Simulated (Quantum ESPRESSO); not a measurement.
**ZrS2 (P-3m1): modes at Γ and the response to a field**

Aim: the zone-centre modes of ZrS2 (P-3m1).

Program: Quantum ESPRESSO 7.5. Level of theory: DFT LDA, scalar-relativistic, plane waves, PseudoDojo norm-conserving pseudopotentials. Results are calculated unless marked as measured.

**What experiment says.**

“High temperature equilibrium of 3D and 2D chalcogenide perovskites” (2022, arxiv:2212.01429) quotes from earlier work for ZrS2, trigonal layered 1T (bulk crystal): lattice constant a 3.663 Å [Literature value quoted for comparison; measurement temperature not given]; lattice constant c 5.821 Å [Literature value quoted for comparison; measurement temperature not given].

For ZrS2, 1T octahedral layered (bulk crystal), “Stress-Tuned Optical Transitions in Layered 1T-MX2 (M= Hf, Zr, Sn; X= S, Se) Crystals” (2022, arxiv:2210.12074) quotes earlier work: band gap (fundamental indirect gap, quoted from earlier experiment) 1.68 eV [Literature value; other experiments cited in the same table give 1.70 and 1.78 eV.].

For ZrS2, 1T trigonal (phase I) (commercial powder at ambient conditions), “Deviatoric stress-induced metallization, layer reconstruction and collapse of van der Waals bonded zirconium disulfide” (2024, pmc:11193816) gives, by Raman scattering, 532 nm: Raman mode (Eg in-plane) 248.8 cm⁻¹; Raman mode (A1g out-of-plane) 332.7 cm⁻¹ [Overlaps with a broad neighbouring peak at 312.7 cm-1].

**1. Set-up**

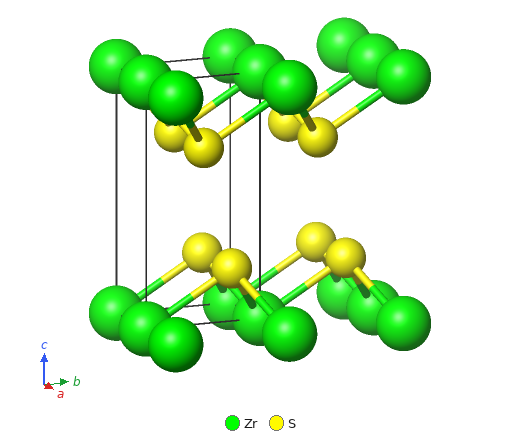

The cell as given, slightly off an axis (zirconium green, sulfur yellow). 2×2×1 cells are drawn. Bonds to atoms that aren't drawn are left out. Some periodic images of atoms are drawn too.

**2. A first look**

A cheap run with smearing and empty bands tells whether the crystal has a gap, which decides between fixed occupations and smearing later on.

The input, probe.in:

```
&CONTROL
  calculation = 'scf'
  prefix      = 'x'
  outdir      = './tmp'
  pseudo_dir  = './pseudo'
  tprnfor     = .true.
  tstress     = .true.
  verbosity   = 'high'
/
&SYSTEM
  ibrav       = 4
  celldm(1)   = 6.97570204
  celldm(3)   = 1.63653507
  nat         = 3
  ntyp        = 2
  ecutwfc     = 58.0
  occupations = 'smearing'
  smearing    = 'gaussian'
  degauss     = 0.01
/
&ELECTRONS
  conv_thr         = 1.0d-07
  mixing_beta      = 0.7
  electron_maxstep = 100
/
ATOMIC_SPECIES
 Zr     91.2240  Zr.upf
 S      32.0600  S.upf
ATOMIC_POSITIONS crystal
 Zr     0.000000000   0.000000000   0.000000000
 S      0.666666670   0.333333330   0.762090030
 S      0.333333330   0.666666670   0.237909970
K_POINTS automatic
 6 6 4 0 0 0
```

Launch:

```sh
$ OMP_NUM_THREADS=1 mpirun -n 4 pw.x -nk 4 -in probe.in > probe.out
```

Output:

```text
[banners, grids, parts of the stress and lines that vanish by symmetry left out]
Program PWSCF v.7.5
     bravais-lattice index     =            4
     lattice parameter (alat)  =       6.9757  a.u.
[...]
kinetic-energy cutoff     =      58.0000  Ry
     charge density cutoff     =     232.0000  Ry
     scf convergence threshold =      1.0E-07
[...]
Exchange-correlation= SLA  PW   NOGX NOGC
                           (   1   4   0   0   0   0   0)
[...]
12 Sym. Ops., with inversion, found
[...]
(     0          1          0      )
                  (     0          0          1      )
[...]
(  0.0000000  1.0000000  0.0000000 )
                  (  0.0000000  0.0000000  1.0000000 )
[...]
(    -1         -1          0      )
                  (     0          0         -1      )
[...]
(    -1          0          0      )
                  (     0          0          1      )
[...]
( -0.8660254 -0.5000000  0.0000000 )
                  (  0.0000000  0.0000000  1.0000000 )
[...]
number of k points=    24  Gaussian smearing, width (Ry)=  0.0100
[...]
End of self-consistent calculation
[...]
the Fermi energy is     6.7103 ev
!    total energy              =    -145.94237730 Ry
[...]
convergence has been achieved in  10 iterations
[...]
atom    1 type  1   force =    -0.00000000    0.00000000    0.00000000
     atom    2 type  2   force =    -0.00000000   -0.00000000    0.01167197
     atom    3 type  2   force =    -0.00000000   -0.00000000   -0.01167197
[...]
Total force =     0.016507     Total SCF correction =     0.000117
[...]
total   stress  (Ry/bohr**3)                   (kbar)     P=      -46.08
[...]
XML data file, charge density, pseudopotentials, collected wavefunctions

   JOB DONE.
```

It took 6.8 s on 4 MPI ranks of Arm Neoverse V2, shared host; 27 s of CPU time.

This step gave:

* volume per atom: 23.76 Å³
* pressure: -4.608 GPa
* gap on the k-mesh: 0.9483 eV

A gap of 0.95 eV opens on this mesh, so the crystal is taken as an insulator; the start stands at -4.6 GPa.

**3. Relaxing the cell and atoms**

Frequencies change by per cents with a per cent of volume, so the structure is first brought to rest at this level of theory.

The input, relax.in:

```
&CONTROL
  calculation   = 'vc-relax'
  prefix        = 'x'
  outdir        = './tmp'
  pseudo_dir    = './pseudo'
  tprnfor       = .true.
  tstress       = .true.
  forc_conv_thr = 2.0d-05
  etot_conv_thr = 1.0d-07
  nstep         = 40
/
&SYSTEM
  ibrav       = 4
  celldm(1)   = 6.97570204
  celldm(3)   = 1.63653507
  nat         = 3
  ntyp        = 2
  ecutwfc     = 58.0
  occupations = 'fixed'
  nbnd        = 14
/
&ELECTRONS
  conv_thr         = 1.0d-11
  mixing_beta      = 0.7
  electron_maxstep = 100
/
&IONS
/
&CELL
  press_conv_thr = 0.2
/
ATOMIC_SPECIES
 Zr     91.2240  Zr.upf
 S      32.0600  S.upf
ATOMIC_POSITIONS crystal
 Zr     0.000000000   0.000000000   0.000000000
 S      0.666666670   0.333333330   0.762090030
 S      0.333333330   0.666666670   0.237909970
K_POINTS automatic
 9 9 4 0 0 0
```

Launch:

```sh
$ OMP_NUM_THREADS=1 mpirun -n 4 pw.x -nk 4 -in relax.in > relax.out
```

Output:

```text
[banners, grids, parts of the stress and lines that vanish by symmetry left out]
[banner, memory and clock lines left out]
Program PWSCF v.7.5

[...]
kinetic-energy cutoff     =      58.0000  Ry
     charge density cutoff     =     232.0000  Ry
     scf convergence threshold =      1.0E-11
[...]
energy convergence thresh.=      1.0E-07
     force convergence thresh. =      2.0E-05
     press convergence thresh. =      2.0E-01
     Exchange-correlation= SLA  PW   NOGX NOGC
                           (   1   4   0   0   0   0   0)
[...]
12 Sym. Ops., with inversion, found
[...]
number of k points=    43
[...]
End of self-consistent calculation
[...]
highest occupied, lowest unoccupied level (ev):     6.2736    7.2085
!    total energy              =    -145.94306318 Ry
[...]
convergence has been achieved in  15 iterations
[...]
atom    1 type  1   force =    -0.00000000    0.00000000    0.00000000
     atom    2 type  2   force =    -0.00000000   -0.00000000    0.01129449
     atom    3 type  2   force =     0.00000000    0.00000000   -0.01129449
     Total force =     0.015973     Total SCF correction =     0.000003
[...]
total   stress  (Ry/bohr**3)                   (kbar)     P=      -46.65
[...]
number of bfgs steps    =   0
[...]
CELL_PARAMETERS (alat=  6.97570204)
[...]
ATOMIC_POSITIONS (crystal)
Zr              -0.0000000000        0.0000000000        0.0000000000
S                0.6666666700        0.3333333300        0.7630793877
S                0.3333333300        0.6666666700        0.2369206123
[...]
New effective cutoffs (rho, wfc):  235.48   59.04
[...]
End of self-consistent calculation
[...]
highest occupied, lowest unoccupied level (ev):     6.5514    7.4859
!    total energy              =    -145.94596639 Ry
[...]
convergence has been achieved in  12 iterations
[...]
atom    1 type  1   force =     0.00000000   -0.00000000    0.00000000
     atom    2 type  2   force =    -0.00000000    0.00000000   -0.00142628
     atom    3 type  2   force =     0.00000000   -0.00000000    0.00142628
     Total force =     0.002017     Total SCF correction =     0.000000
[...]
total   stress  (Ry/bohr**3)                   (kbar)     P=      -22.48
[...]
number of bfgs steps    =   1
[...]
CELL_PARAMETERS (alat=  6.97570204)
[...]
ATOMIC_POSITIONS (crystal)
Zr              -0.0000000000       -0.0000000000        0.0000000000
[...]
New effective cutoffs (rho, wfc):  239.56   60.11
[...]
End of self-consistent calculation
[...]
highest occupied, lowest unoccupied level (ev):     6.8186    7.7326
!    total energy              =    -145.94692576 Ry
[...]
convergence has been achieved in  11 iterations
[...]
atom    1 type  1   force =    -0.00000000    0.00000000    0.00000000
     atom    2 type  2   force =     0.00000000    0.00000000   -0.01115969
     atom    3 type  2   force =     0.00000000    0.00000000    0.01115969
     Total force =     0.015782     Total SCF correction =     0.000003
[...]
total   stress  (Ry/bohr**3)                   (kbar)     P=       -0.94
[...]
number of bfgs steps    =   2
[...]
CELL_PARAMETERS (alat=  6.97570204)
[...]
ATOMIC_POSITIONS (crystal)
[...]
total   stress  (Ry/bohr**3)                   (kbar)     P=       -0.46
[...]
number of bfgs steps    =  10
[...]
highest occupied, lowest unoccupied level (ev):     8.1917    8.6612
!    total energy              =    -145.94950965 Ry
[...]
convergence has been achieved in  10 iterations
[...]
Total force =     0.003278     Total SCF correction =     0.000002
[...]
total   stress  (Ry/bohr**3)                   (kbar)     P=       -1.15
[...]
number of bfgs steps    =  11
[...]
highest occupied, lowest unoccupied level (ev):     8.1340    8.6351
!    total energy              =    -145.94954181 Ry
[...]
convergence has been achieved in   8 iterations
[...]
Total force =     0.000244     Total SCF correction =     0.000006
[...]
total   stress  (Ry/bohr**3)                   (kbar)     P=       -0.29
[...]
number of bfgs steps    =  12
[...]
New effective cutoffs (rho, wfc):  262.68   66.20
[...]
highest occupied, lowest unoccupied level (ev):     8.1346    8.6365
!    total energy              =    -145.94954194 Ry
[...]
convergence has been achieved in   8 iterations
[...]
atom    2 type  2   force =    -0.00000000   -0.00000000    0.00001707
     atom    3 type  2   force =     0.00000000    0.00000000   -0.00001707
     Total force =     0.000024     Total SCF correction =     0.000000
[...]
total   stress  (Ry/bohr**3)                   (kbar)     P=       -0.04
[...]
number of bfgs steps    =  13
[...]
small trust_radius: resetting bfgs history
[...]
CELL_PARAMETERS (alat=  6.97570204)
[...]
ATOMIC_POSITIONS (crystal)
[...]
New effective cutoffs (rho, wfc):  262.69   66.20
[...]
End of self-consistent calculation
[...]
highest occupied, lowest unoccupied level (ev):     8.1349    8.6368
!    total energy              =    -145.94954194 Ry
[...]
convergence has been achieved in   7 iterations
[...]
atom    1 type  1   force =     0.00000000   -0.00000000    0.00000000
     atom    2 type  2   force =    -0.00000000   -0.00000000    0.00000281
     atom    3 type  2   force =     0.00000000    0.00000000   -0.00000281
     Total force =     0.000004     Total SCF correction =     0.000000
[...]
total   stress  (Ry/bohr**3)                   (kbar)     P=       -0.01
[...]
bfgs converged in  15 scf cycles and  14 bfgs steps
[...]
End of BFGS Geometry Optimization
     Final enthalpy           =    -145.9495419447 Ry
     File ./tmp/x.bfgs deleted, as requested
[...]
CELL_PARAMETERS (alat=  6.97570204)
[...]
ATOMIC_POSITIONS (crystal)
[...]
S                0.6666666700        0.3333333300        0.7429748116
S                0.3333333300        0.6666666700        0.2570251884
[...]
Final scf calculation at the relaxed structure.
[...]
kinetic-energy cutoff     =      58.0000  Ry
     charge density cutoff     =     232.0000  Ry
     scf convergence threshold =      1.0E-13
[...]
press convergence thresh. =      2.0E-01
     Exchange-correlation= SLA  PW   NOGX NOGC
                           (   1   4   0   0   0   0   0)
[...]
12 Sym. Ops., with inversion, found
[...]
number of k points=    43
[...]
End of self-consistent calculation
[...]
highest occupied, lowest unoccupied level (ev):     8.1349    8.6367
!    total energy              =    -145.94923019 Ry
[...]
convergence has been achieved in  18 iterations
[...]
atom    1 type  1   force =     0.00000000    0.00000000   -0.00000000
     atom    2 type  2   force =    -0.00000000   -0.00000000   -0.00000039
     atom    3 type  2   force =    -0.00000000    0.00000000    0.00000039
     Total force =     0.000001     Total SCF correction =     0.000000
[...]
total   stress  (Ry/bohr**3)                   (kbar)     P=       -1.34
[...]
XML data file, charge density, pseudopotentials, collected wavefunctions
```

The job ended after 2.6 min (4 MPI ranks).

The steps of the relaxation:

```csv
step,energy less that of the first step (eV),largest force (eV/Å),pressure (GPa),volume (Å³)
1,0.0000,0.2904,-4.67,71.29
2,-0.0395,0.0367,-2.25,69.61
3,-0.0526,0.2869,-0.09,68.06
4,-0.0562,0.2751,0.10,67.71
5,-0.0605,0.2272,0.10,67.36
6,-0.0652,0.1506,0.03,66.88
7,-0.0693,0.0447,-0.10,66.17
8,-0.0717,0.0178,-0.18,65.60
9,-0.0759,0.0810,-0.23,64.72
10,-0.0813,0.1226,-0.19,63.65
11,-0.0858,0.1169,-0.05,62.67
12,-0.0877,0.0596,-0.11,63.04
13,-0.0881,0.0044,-0.03,63.25
14,-0.0881,0.0004,0.00,63.25
15,-0.0881,0.0001,0.00,63.25
16,-0.0839,0.0000,-0.13,63.25
```

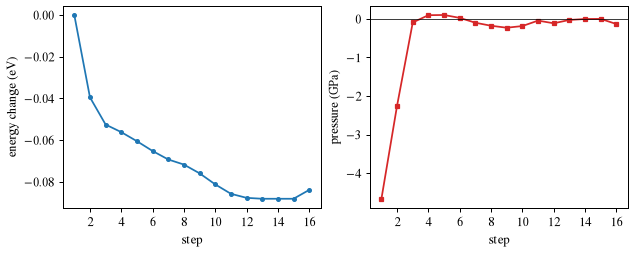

Energy and pressure along the relaxation.

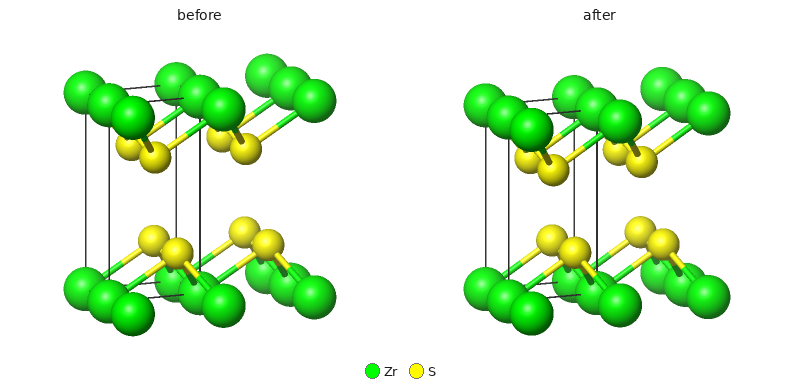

The structure before and after the relaxation, drawn at the same scale. Bonds to atoms that aren't drawn are left out.

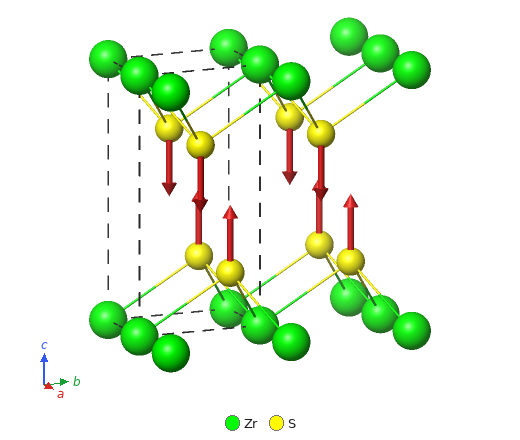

Displacements in the relaxation, exaggerated, measured against the changing cell; the longest in the cell stands for 0.11 Å. Bonds to atoms that aren't drawn are left out. 2×2×1 cells are drawn. Some periodic images of atoms are drawn too.

```csv
"conventional cell, symmetrised",before,after,change
a (Å),3.691,3.595,-2.6 %
b (Å),3.691,3.595,-2.6 %
c (Å),6.041,5.650,-6.5 %
volume (Å³/atom),23.76,21.08,-11.3 %
```

The atoms that moved most (Å, as changes of fractional coordinates times the final cell):

```csv
atom,dx,dy,dz,length
S3,0.000,0.000,0.108,0.108
S2,0.000,0.000,-0.108,0.108
```

Final coordinates:

```
CELL_PARAMETERS angstrom
3.59513 0.00000 0.00000
-1.79757 3.11348 0.00000
0.00000 0.00000 5.65041
ATOMIC_POSITIONS crystal
Zr 0.00000 0.00000 0.00000
S 0.66667 0.33333 0.74297
S 0.33333 0.66667 0.25703
```

The last row of the table of steps is pw.x's closing run on a basis chosen anew for the final cell, so its energy can jump.

Read from the output:

* volume per atom: 21.08 Å³
* pressure: -0.134 GPa
* gap on the k-mesh: 0.5018 eV

The volume changes by -11.3 % from the cell with which this run began.

(Part 1 of 4 ends here.)

[Host names and launcher messages were left out of these logs when they were recorded.]

[Logs are printed without paths, hosts, clocks, repeated set-up lines and the standing remarks that a program may print on its own settings, such as how far it seeks lower states.]

[Hosts, paths, dates, database ids (printed as entryN), source tags and the programs' standing remarks are cut or masked in the printed files.]
